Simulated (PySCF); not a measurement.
# CdCl⁺: changing the method, part 2 of 2

PySCF 2.14.0; each run moves one setting of the base script, with the edits that it forces. Earlier steps stand in the parts before.

### Step 4. Geometry optimisation

Edit 2 changes step after the SCF: none → optimize.

input.py

```python
from pyscf import gto, dft
from pyscf.geomopt.geometric_solver import optimize

mol = gto.M(
    atom='Cd 0 0 0; Cl 0 0 2.297',
    basis='sbkjc',
    ecp={'Cd': 'sbkjc', 'Cl': 'sbkjc'},
    charge=1,
    spin=0,
    verbose=4,
)
mf = dft.RKS(mol, xc='m06')
mf.kernel()
g = mf.nuc_grad_method()
g.grid_response = True
mol_eq = optimize(g.as_scanner(), maxsteps=30)
print('optimised geometry (angstrom)')
print(mol_eq.tostring('raw'))
print('orbital energies (hartree):', mf.mo_energy[..., max(0, mol.nelec[1]-3):mol.nelec[0]+3].round(4))
```

Run with:

```sh
$ python input.py
```

Output:

```text
[... 20 set-up lines left out, the same as in an earlier log ...]
******** <class 'pyscf.dft.rks.RKS'> ********
method = RKS
[... 12 set-up lines left out, the same as in an earlier log ...]
XC library pyscf.dft.libxc version 7.0.0
    S. Lehtola, C. Steigemann, M. J.T. Oliveira, and M. A.L. Marques.,  SoftwareX 7, 1–5 (2018)
XC functionals = m06
    Y. Zhao and D. G. Truhlar.,  Theor. Chem. Acc. 120, 215 (2008)
    Y. Zhao and D. G. Truhlar.,  Theor. Chem. Acc. 120, 215 (2008)
radial grids:
    Treutler-Ahlrichs [JCP 102, 346 (1995); DOI:10.1063/1.469408] (M4) radial grids
[... 1 set-up line left out, the same as in an earlier log ...]
becke partition: Becke, JCP 88, 2547 (1988); DOI:10.1063/1.454033
pruning grids: <function nwchem_prune>
grids dens level: 3
symmetrized grids: False
atomic radii adjust function: <function treutler_atomic_radii_adjust>
small_rho_cutoff = 0
[... 2 set-up lines left out, the same as in an earlier log ...]
tot grids = 41272
init E= -152.644437478396
  HOMO = 0.406933335499617  LUMO = 0.438272870774274  gap/eV = 0.85279
cycle= 1 E= -146.435106918203  delta_E= 6.21  |g|= 10.7  |ddm|= 17.2
  HOMO = -3.1480134556064  LUMO = -2.41571041924186  gap/eV = 19.92698
cycle= 2 E= -148.480570196041  delta_E= -2.05  |g|= 10.5  |ddm|= 20.8
  HOMO = -1.52181540053017  LUMO = -0.95099916043044  gap/eV = 15.53270
cycle= 3 E= -180.375008863295  delta_E= -31.9  |g|= 2.14  |ddm|= 13.7
  HOMO = -0.492664791667076  LUMO = -0.320042699803528  gap/eV = 4.69729
cycle= 4 E= -172.095609129942  delta_E= 8.28  |g|= 3.56  |ddm|= 5.22
  HOMO = -0.504860568616778  LUMO = -0.479967497546234  gap/eV = 0.67737
cycle= 5 E= -181.163547723164  delta_E= -9.07  |g|=  1.2  |ddm|= 3.67
  HOMO = -0.548844667590823  LUMO = -0.472685521421135  gap/eV = 2.07240
cycle= 6 E= -181.451732825487  delta_E= -0.288  |g|= 0.489  |ddm|= 0.751
  HOMO = -0.532555009295915  LUMO = -0.390381427397834  gap/eV = 3.86874
cycle= 7 E= -181.503348692139  delta_E= -0.0516  |g|= 0.0943  |ddm|= 0.621
  HOMO = -0.521125772537973  LUMO = -0.395626820858111  gap/eV = 3.41500
cycle= 8 E= -181.505079087366  delta_E= -0.00173  |g|= 0.031  |ddm|= 0.0736
  HOMO = -0.518091973673545  LUMO = -0.39874003272778  gap/eV = 3.24773
cycle= 9 E= -181.505452061006  delta_E= -0.000373  |g|= 0.0016  |ddm|= 0.0487
  HOMO = -0.518018315432927  LUMO = -0.398549993970748  gap/eV = 3.25090
cycle= 10 E= -181.505453984607  delta_E= -1.92e-06  |g|= 0.000321  |ddm|= 0.00605
  HOMO = -0.518009786520211  LUMO = -0.398574643519035  gap/eV = 3.25000
cycle= 11 E= -181.505454012261  delta_E= -2.77e-08  |g|= 5.33e-05  |ddm|= 0.000427
  HOMO = -0.517996608669038  LUMO = -0.39856804373359  gap/eV = 3.24982
cycle= 12 E= -181.505454013321  delta_E= -1.06e-09  |g|= 3.73e-06  |ddm|= 7.56e-05
  HOMO = -0.517997228428645  LUMO = -0.398568866907588  gap/eV = 3.24981
cycle= 13 E= -181.505454013326  delta_E= -5e-12  |g|= 1.15e-06  |ddm|= 7.05e-06
  HOMO = -0.517997846356491  LUMO = -0.398568876466958  gap/eV = 3.24983
Extra cycle  E= -181.505454013325  delta_E= 8.81e-13  |g|= 1.79e-06  |ddm|= 4.76e-06
converged SCF energy = -181.505454013325
Create scanner for <class 'pyscf.grad.rks.Gradients'>
Create scanner for <class 'pyscf.dft.rks.RKS'>
input.py

Current date and time:

#|     Arguments passed to driver run_optimizer():      |#
logIni                    <dir>
maxiter                   30
----------------------------------------------------------
Custom engine selected.
Bonds will be generated from interatomic distances less than 1.20 times sum of covalent radii
6 internal coordinates being used (instead of 6 Cartesians)
Internal coordinate system (atoms numbered from 1):
Distance 1-2
Translation-X 1-2
Translation-Y 1-2
Translation-Z 1-2
Rotation-A 1-2
Rotation-B 1-2
Rotation-C 1-2
> ===== Optimization Info: ====
> Job type: Energy minimization
> Maximum number of optimization cycles: 30
> Initial / maximum trust radius (Angstrom): 0.100 / 0.300
> Convergence Criteria:
> Will converge when all 5 criteria are reached:
>  |Delta-E| < 1.00e-06
>  RMS-Grad  < 3.00e-04
>  Max-Grad  < 4.50e-04
>  RMS-Disp  < 1.20e-03
>  Max-Disp  < 1.80e-03
> === End Optimization Info ===

Geometry optimization cycle 1
Cartesian coordinates (Angstrom)
 Atom        New coordinates             dX        dY        dZ
  Cd   0.000000   0.000000   0.000000    0.000000  0.000000  0.000000
  Cl   0.000000   0.000000   2.297000    0.000000  0.000000  0.000000

WARN: Mole.unit (angstrom) is changed to Bohr

New geometry
   1 Cd     0.000000000000   0.000000000000   0.000000000000 AA    0.000000000000   0.000000000000   0.000000000000 Bohr
   2 Cl     0.000000000000   0.000000000000   2.297000000000 AA    0.000000000000   0.000000000000   4.340700908126 Bohr

******** <class 'pyscf.scf.hf.RKS_Scanner'> ********
method = RKS_Scanner
initial guess = minao
damping factor = 0
level_shift factor = 0
DIIS = <class 'pyscf.scf.diis.CDIIS'>
diis_start_cycle = 1
diis_space = 8
diis_damp = 0
SCF conv_tol = 1e-09
SCF conv_tol_grad = None
SCF max_cycles = 50
direct_scf = True
direct_scf_tol = 1e-13
XC library pyscf.dft.libxc version 7.0.0
    S. Lehtola, C. Steigemann, M. J.T. Oliveira, and M. A.L. Marques.,  SoftwareX 7, 1–5 (2018)
XC functionals = m06
    Y. Zhao and D. G. Truhlar.,  Theor. Chem. Acc. 120, 215 (2008)
    Y. Zhao and D. G. Truhlar.,  Theor. Chem. Acc. 120, 215 (2008)
radial grids:
    Treutler-Ahlrichs [JCP 102, 346 (1995); DOI:10.1063/1.469408] (M4) radial grids

becke partition: Becke, JCP 88, 2547 (1988); DOI:10.1063/1.454033
pruning grids: <function nwchem_prune>
grids dens level: 3
symmetrized grids: False
atomic radii adjust function: <function treutler_atomic_radii_adjust>
small_rho_cutoff = 0
Set gradient conv threshold to 3.16228e-05
tot grids = 41272
init E= -181.505454013325
  HOMO = -0.517996933226368  LUMO = -0.398568950071843  gap/eV = 3.24980
cycle= 1 E= -181.505454013322  delta_E= 2.93e-12  |g|= 3.35e-06  |ddm|= 7.9e-06
  HOMO = -0.51799855695389  LUMO = -0.398568814707787  gap/eV = 3.24985
Extra cycle  E= -181.505454013311  delta_E= 1.08e-11  |g|= 6.24e-06  |ddm|= 1.43e-05
converged SCF energy = -181.505454013311

******** <class 'pyscf.grad.rhf.Gradients_Scanner'> for <class 'pyscf.scf.hf.RKS_Scanner'> ********
unit = Eh/Bohr
grid_response = True
--------------- RKS_Scanner gradients ---------------
         x                y                z
0 Cd     0.0000000000     0.0000000000    -0.0007233933
1 Cl    -0.0000000000    -0.0000000000     0.0007233933
----------------------------------------------
cycle 1: E = -181.505454013  dE = -181.505  norm(grad) = 0.00102303
Step    0 : Gradient = 7.234e-04/7.234e-04 (rms/max) Energy = -181.5054540133
Hessian Eigenvalues: 5.00000e-02 5.00000e-02 5.00000e-02 ... 5.00000e-02 5.00000e-02 1.47714e-01

Geometry optimization cycle 2
Cartesian coordinates (Angstrom)
 Atom        New coordinates             dX        dY        dZ
  Cd  -0.000000  -0.000000   0.001296   -0.000000 -0.000000  0.001296
  Cl   0.000000   0.000000   2.295704    0.000000  0.000000 -0.001296
New geometry
   1 Cd    -0.000000000000  -0.000000000000   0.001295756502 AA   -0.000000000000  -0.000000000000   0.002448624914 Bohr
   2 Cl     0.000000000000   0.000000000000   2.295704243498 AA    0.000000000000   0.000000000000   4.338252283213 Bohr

******** <class 'pyscf.scf.hf.RKS_Scanner'> ********
method = RKS_Scanner
initial guess = minao
damping factor = 0
level_shift factor = 0
DIIS = <class 'pyscf.scf.diis.CDIIS'>
diis_start_cycle = 1
diis_space = 8
diis_damp = 0
SCF conv_tol = 1e-09
SCF conv_tol_grad = None
SCF max_cycles = 50
direct_scf = True
direct_scf_tol = 1e-13
XC library pyscf.dft.libxc version 7.0.0
    S. Lehtola, C. Steigemann, M. J.T. Oliveira, and M. A.L. Marques.,  SoftwareX 7, 1–5 (2018)
XC functionals = m06
    Y. Zhao and D. G. Truhlar.,  Theor. Chem. Acc. 120, 215 (2008)
    Y. Zhao and D. G. Truhlar.,  Theor. Chem. Acc. 120, 215 (2008)
radial grids:
    Treutler-Ahlrichs [JCP 102, 346 (1995); DOI:10.1063/1.469408] (M4) radial grids

becke partition: Becke, JCP 88, 2547 (1988); DOI:10.1063/1.454033
pruning grids: <function nwchem_prune>
grids dens level: 3
symmetrized grids: False
atomic radii adjust function: <function treutler_atomic_radii_adjust>
small_rho_cutoff = 0
Set gradient conv threshold to 3.16228e-05
tot grids = 41272
init E= -181.506465065361
  HOMO = -0.517718695670105  LUMO = -0.398109514189575  gap/eV = 3.25473
cycle= 1 E= -181.505455097531  delta_E= 0.00101  |g|= 0.000825  |ddm|= 0.00236
  HOMO = -0.518453441841004  LUMO = -0.398456023558817  gap/eV = 3.26530
cycle= 2 E= -181.505454841812  delta_E= 2.56e-07  |g|= 0.00116  |ddm|= 0.00272
  HOMO = -0.518195987499333  LUMO = -0.398453332976517  gap/eV = 3.25836
cycle= 3 E= -181.505455364077  delta_E= -5.22e-07  |g|= 0.000213  |ddm|= 0.00195
  HOMO = -0.518193607087219  LUMO = -0.398430207504326  gap/eV = 3.25893
cycle= 4 E= -181.50545537889  delta_E= -1.48e-08  |g|= 4.23e-05  |ddm|= 0.000322
  HOMO = -0.518197930530945  LUMO = -0.398430094594553  gap/eV = 3.25905
cycle= 5 E= -181.505455379154  delta_E= -2.64e-10  |g|= 9.19e-06  |ddm|= 4.42e-05
  HOMO = -0.518193484489156  LUMO = -0.398429721016532  gap/eV = 3.25894
Extra cycle  E= -181.505455379103  delta_E= 5.04e-11  |g|= 1.36e-05  |ddm|= 3.29e-05
converged SCF energy = -181.505455379103

******** <class 'pyscf.grad.rhf.Gradients_Scanner'> for <class 'pyscf.scf.hf.RKS_Scanner'> ********
unit = Eh/Bohr
grid_response = True
--------------- RKS_Scanner gradients ---------------
         x                y                z
0 Cd     0.0000000000    -0.0000000000     0.0000346300
1 Cl    -0.0000000000     0.0000000000    -0.0000346300
----------------------------------------------
cycle 2: E = -181.505455379  dE = -1.36579e-06  norm(grad) = 4.89742e-05
Step    1 : Displace = 1.296e-03/1.296e-03 (rms/max) Trust = 1.000e-01 (=) Grad = 3.463e-05/3.463e-05 (rms/max) E (change) = -181.5054553791 (-1.366e-06) Quality = 0.771
Hessian Eigenvalues: 5.00000e-02 5.00000e-02 5.00000e-02 ... 5.00000e-02 5.00000e-02 1.54786e-01

Geometry optimization cycle 3
Cartesian coordinates (Angstrom)
 Atom        New coordinates             dX        dY        dZ
  Cd  -0.000000   0.000000   0.001237   -0.000000  0.000000 -0.000059
  Cl   0.000000  -0.000000   2.295763    0.000000 -0.000000  0.000059
New geometry
   1 Cd    -0.000000000000   0.000000000000   0.001236560363 AA   -0.000000000000   0.000000000000   0.002336760423 Bohr
   2 Cl     0.000000000000  -0.000000000000   2.295763439637 AA    0.000000000000  -0.000000000000   4.338364147703 Bohr

******** <class 'pyscf.scf.hf.RKS_Scanner'> ********
method = RKS_Scanner
initial guess = minao
damping factor = 0
level_shift factor = 0
DIIS = <class 'pyscf.scf.diis.CDIIS'>
diis_start_cycle = 1
diis_space = 8
diis_damp = 0
SCF conv_tol = 1e-09
SCF conv_tol_grad = None
SCF max_cycles = 50
direct_scf = True
direct_scf_tol = 1e-13
XC library pyscf.dft.libxc version 7.0.0
    S. Lehtola, C. Steigemann, M. J.T. Oliveira, and M. A.L. Marques.,  SoftwareX 7, 1–5 (2018)
XC functionals = m06
    Y. Zhao and D. G. Truhlar.,  Theor. Chem. Acc. 120, 215 (2008)
    Y. Zhao and D. G. Truhlar.,  Theor. Chem. Acc. 120, 215 (2008)
radial grids:
    Treutler-Ahlrichs [JCP 102, 346 (1995); DOI:10.1063/1.469408] (M4) radial grids

becke partition: Becke, JCP 88, 2547 (1988); DOI:10.1063/1.454033
pruning grids: <function nwchem_prune>
grids dens level: 3
symmetrized grids: False
atomic radii adjust function: <function treutler_atomic_radii_adjust>
small_rho_cutoff = 0
Set gradient conv threshold to 3.16228e-05
tot grids = 41272
init E= -181.505409231551
  HOMO = -0.518213292713059  LUMO = -0.398450396550907  gap/eV = 3.25891
cycle= 1 E= -181.505455396475  delta_E= -4.62e-05  |g|= 5.88e-05  |ddm|= 0.000142
  HOMO = -0.51816745573959  LUMO = -0.398435388709315  gap/eV = 3.25808
cycle= 2 E= -181.505455394062  delta_E= 2.41e-09  |g|= 9.78e-05  |ddm|= 0.000223
  HOMO = -0.51818613055952  LUMO = -0.398434781453787  gap/eV = 3.25860
cycle= 3 E= -181.505455397883  delta_E= -3.82e-09  |g|= 8.72e-06  |ddm|= 0.000152
  HOMO = -0.518187132432697  LUMO = -0.398435901878398  gap/eV = 3.25860
cycle= 4 E= -181.505455397899  delta_E= -1.64e-11  |g|= 2.37e-06  |ddm|= 1.02e-05
  HOMO = -0.51818657785057  LUMO = -0.398435945784564  gap/eV = 3.25858
Extra cycle  E= -181.505455397899  delta_E= 7.39e-13  |g|= 2.59e-06  |ddm|= 5.7e-06
converged SCF energy = -181.505455397899

******** <class 'pyscf.grad.rhf.Gradients_Scanner'> for <class 'pyscf.scf.hf.RKS_Scanner'> ********
unit = Eh/Bohr
grid_response = True
--------------- RKS_Scanner gradients ---------------
         x                y                z
0 Cd    -0.0000000000     0.0000000000     0.0000004331
1 Cl     0.0000000000    -0.0000000000    -0.0000004331
----------------------------------------------
cycle 3: E = -181.505455398  dE = -1.87952e-08  norm(grad) = 6.12447e-07
Step    2 : Displace = 5.920e-05/5.920e-05 (rms/max) Trust = 1.414e-01 (+) Grad = 4.331e-07/4.331e-07 (rms/max) E (change) = -181.5054553979 (-1.880e-08) Quality = 4.852
Hessian Eigenvalues: 5.00000e-02 5.00000e-02 5.00000e-02 ... 5.00000e-02 5.00000e-02 1.54786e-01
Converged! =D

    #| If this code has benefited your research, please support us by citing: |#
    #| Wang, L.-P.; Song, C.C. (2016) "Geometry optimization made simple with |#
    #| translation and rotation coordinates", J. Chem, Phys. 144, 214108.     |#
    #|                                     |#
optimised geometry (angstrom)
Cd         -0.00000000        0.00000000        0.00123656
Cl          0.00000000       -0.00000000        2.29576344
orbital energies (hartree): [-0.5866 -0.518  -0.518  -0.3986 -0.2418 -0.2418]
```

It took 8.5 s on 1 thread, shared host.

Result: at the starting geometry E(SCF) = -181.505454 Eh (no change), 13 cycles, optimised bond 2.295 Å in 3 steps; the optimisation lowers the energy by 0.000 eV.

Relaxation path:

| step | energy from step 1 (hartree) |
| --- | --- |
| 1 | 0.000000 |
| 2 | -0.000001 |
| 3 | -0.000001 |

The bond:

| bond | before (Å) | after (Å) | change (Å) |
| --- | --- | --- | --- |
| Cd1–Cl2 | 2.297 | 2.295 | -0.002 |

### Step 5. MP2 (RHF)

Edit 3 changes step after the SCF: none → mp2; SCF type: RKS → RHF; functional: m06 → none (Hartree–Fock).

input.py

```python
from pyscf import gto, scf, mp

mol = gto.M(
    atom='Cd 0 0 0; Cl 0 0 2.297',
    basis='sbkjc',
    ecp={'Cd': 'sbkjc', 'Cl': 'sbkjc'},
    charge=1,
    spin=0,
    verbose=4,
)
mf = scf.RHF(mol)
mf.kernel()
mp.MP2(mf).kernel()
mf.dip_moment()
print('orbital energies (hartree):', mf.mo_energy[..., max(0, mol.nelec[1]-3):mol.nelec[0]+3].round(4))
```

Run with:

```sh
$ python input.py
```

Output, cut to the lines that bear on the results:

```text
[lines on the frontier levels of each cycle are left out]
[... 36 set-up lines left out, the same as in an earlier log ...]
init E= -151.950315602843
cycle= 1 E= -151.578943041712  delta_E= 0.371  |g|= 8.65  |ddm|= 16.2
cycle= 2 E= -152.457753642598  delta_E= -0.879  |g|= 10.2  |ddm|= 18.8
cycle= 3 E= -179.078957198884  delta_E= -26.6  |g|= 3.13  |ddm|= 10.7

cycle= 4 E= -176.382417984369  delta_E=  2.7  |g|= 3.04  |ddm|= 3.73
cycle= 5 E= -180.224353151024  delta_E= -3.84  |g|= 1.12  |ddm|= 3.31
cycle= 6 E= -180.413835417803  delta_E= -0.189  |g|= 0.103  |ddm|= 0.876
cycle= 7 E= -180.419272177758  delta_E= -0.00544  |g|= 0.0192  |ddm|= 0.158
cycle= 8 E= -180.419733275098  delta_E= -0.000461  |g|= 0.00836  |ddm|= 0.0567
cycle= 9 E= -180.419831918953  delta_E= -9.86e-05  |g|= 0.00219  |ddm|= 0.0298
cycle= 10 E= -180.419840701542  delta_E= -8.78e-06  |g|= 0.000362  |ddm|= 0.0104
cycle= 11 E= -180.41984088506  delta_E= -1.84e-07  |g|= 6.65e-05  |ddm|= 0.00144
cycle= 12 E= -180.419840889197  delta_E= -4.14e-09  |g|= 1.17e-05  |ddm|= 0.000178
cycle= 13 E= -180.419840889319  delta_E= -1.22e-10  |g|= 2.19e-06  |ddm|= 3.06e-05
Extra cycle  E= -180.419840889322  delta_E= -2.64e-12  |g|= 8.3e-07  |ddm|= 3.17e-06
converged SCF energy = -180.419840889322

******** <class 'pyscf.mp.mp2.RMP2'> ********
nocc = 13, nmo = 39
E(RMP2) = -180.636804069725  E_corr = -0.216963180403027
E(SCS-RMP2) = -180.625345589174  E_corr = -0.205504699852558
E_corr(same-spin) = -0.0632897499589322
E_corr(oppo-spin) = -0.153673430444095

WARN: System has nonzero charge 1; the dipole moment is origin-dependent.
Location of origin: [0. 0. 0.]

Dipole moment(X, Y, Z, Debye):  0.00000,  0.00000, -5.05279
orbital energies (hartree): [-0.6549 -0.6224 -0.6224 -0.2877 -0.1488 -0.1488]
```

Run time: 0.95 s. Hardware: 1 thread, shared host.

Outcome: E(SCF) = -180.419841 Eh, 13 cycles, E(MP2) − E(SCF) = -0.21696 Eh.

### Step 6. Pw91

Edit 4 changes functional: m06 → pw91.

input.py

```python
from pyscf import gto, dft

mol = gto.M(
    atom='Cd 0 0 0; Cl 0 0 2.297',
    basis='sbkjc',
    ecp={'Cd': 'sbkjc', 'Cl': 'sbkjc'},
    charge=1,
    spin=0,
    verbose=4,
)
mf = dft.RKS(mol, xc='pw91')
mf.kernel()
mf.dip_moment()
print('orbital energies (hartree):', mf.mo_energy[..., max(0, mol.nelec[1]-3):mol.nelec[0]+3].round(4))
```

Run with:

```sh
$ python input.py
```

Output, cut to the lines that bear on the results:

```text
[lines on the frontier levels of each cycle are left out]
[... 36 set-up lines left out, the same as in an earlier log ...]
XC functionals = pw91
    J. P. Perdew. In P. Ziesche and H. Eschrig, editors, Proceedings of the 75. WE-Heraeus-Seminar and 21st Annual International Symposium on Electronic Structure of Solids, 11. Berlin, 1991. Akademie Verlag.
    J. P. Perdew, J. A. Chevary, S. H. Vosko, K. A. Jackson, M. R. Pederson, D. J. Singh, and C. Fiolhais.,  Phys. Rev. B 46, 6671 (1992)
    J. P. Perdew, J. A. Chevary, S. H. Vosko, K. A. Jackson, M. R. Pederson, D. J. Singh, and C. Fiolhais.,  Phys. Rev. B 48, 4978 (1993)
    J. P. Perdew. In P. Ziesche and H. Eschrig, editors, Proceedings of the 75. WE-Heraeus-Seminar and 21st Annual International Symposium on Electronic Structure of Solids, 11. Berlin, 1991. Akademie Verlag.
    J. P. Perdew, J. A. Chevary, S. H. Vosko, K. A. Jackson, M. R. Pederson, D. J. Singh, and C. Fiolhais.,  Phys. Rev. B 46, 6671 (1992)
    J. P. Perdew, J. A. Chevary, S. H. Vosko, K. A. Jackson, M. R. Pederson, D. J. Singh, and C. Fiolhais.,  Phys. Rev. B 48, 4978 (1993)
[... 12 set-up lines left out, the same as in an earlier log ...]
init E= -152.757423255244
cycle= 1 E= -145.373961109683  delta_E= 7.38  |g|= 11.6  |ddm|= 16.8
cycle= 2 E= -147.827050152738  delta_E= -2.45  |g|= 10.5  |ddm|= 20.8
cycle= 3 E= -180.588632959681  delta_E= -32.8  |g|= 1.39  |ddm|= 14.4
cycle= 4 E= -173.176243147496  delta_E= 7.41  |g|= 3.26  |ddm|= 5.25
cycle= 5 E= -181.240908088888  delta_E= -8.06  |g|= 0.966  |ddm|= 3.49
cycle= 6 E= -181.475274580307  delta_E= -0.234  |g|= 0.458  |ddm|= 0.629
cycle= 7 E= -181.544469752374  delta_E= -0.0692  |g|= 0.141  |ddm|= 0.991
cycle= 8 E= -181.556271252968  delta_E= -0.0118  |g|= 0.0155  |ddm|= 0.333
cycle= 9 E= -181.55635758762  delta_E= -8.63e-05  |g|= 0.00845  |ddm|= 0.049
cycle= 10 E= -181.556395616913  delta_E= -3.8e-05  |g|= 0.000137  |ddm|= 0.0166
cycle= 11 E= -181.556395622069  delta_E= -5.16e-09  |g|= 6.7e-05  |ddm|= 0.000146
cycle= 12 E= -181.556395623569  delta_E= -1.5e-09  |g|= 7.99e-06  |ddm|= 0.000109
cycle= 13 E= -181.556395623598  delta_E= -2.93e-11  |g|= 6.27e-07  |ddm|= 1.37e-05
Extra cycle  E= -181.556395623598  delta_E= 2.56e-13  |g|= 9.75e-07  |ddm|= 1.84e-06
converged SCF energy = -181.556395623598

WARN: System has nonzero charge 1; the dipole moment is origin-dependent.
Location of origin: [0. 0. 0.]

Dipole moment(X, Y, Z, Debye): -0.00000,  0.00000, -2.04993
orbital energies (hartree): [-0.5584 -0.4852 -0.4852 -0.4389 -0.2698 -0.2698]
```

Wall time 2 s (1 thread, shared host).

This run: E(SCF) = -181.556396 Eh, 13 cycles.

### Step 7. Side by side

This closing draws on all 2 parts.

| run | E(SCF) (hartree) | from base (eV) | cycles | gap (eV) | after the SCF |
| --- | --- | --- | --- | --- | --- |
| base | -181.505454 | 0 | 13 | 3.25 | n/a |
| CASCI (RHF) | -180.419841 | not comparable | 13 | 9.11 | CASCI correlation -0.001 eV |
| geometry optimisation | -181.505454 | 0.0000 | 13 | 3.25 | bond 2.295 Å, 0.000 eV |
| MP2 (RHF) | -180.419841 | not comparable | 13 | 9.11 | MP2 correlation -5.904 eV |
| pw91 | -181.556396 | not comparable | 13 | 1.26 | n/a |

SCF columns refer to the geometry typed in the script.

Wall time on 1 thread, shared host, start-up included: base 2.9 s; CASCI (RHF) 1.1 s; geometry optimisation 8.5 s; MP2 (RHF) 0.95 s; pw91 2 s.

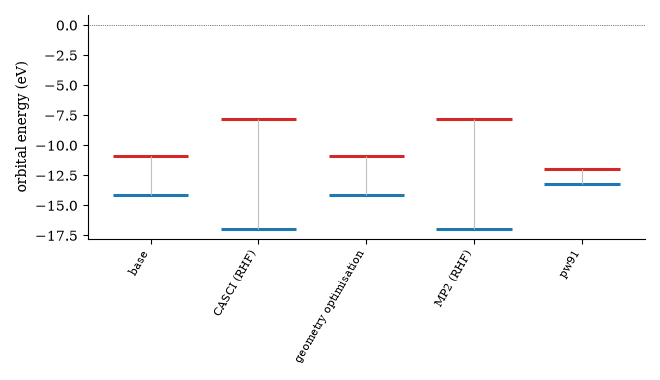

Highest filled (blue) and lowest empty (red) level of each run.

**Reading.** The gap between the frontier levels is 1.3 eV with pw91 (0 % exact exchange) and 3.2 eV with m06 (27 %): exact exchange opens it. Total energies of different functionals can't be compared with each other; differences within one functional can.
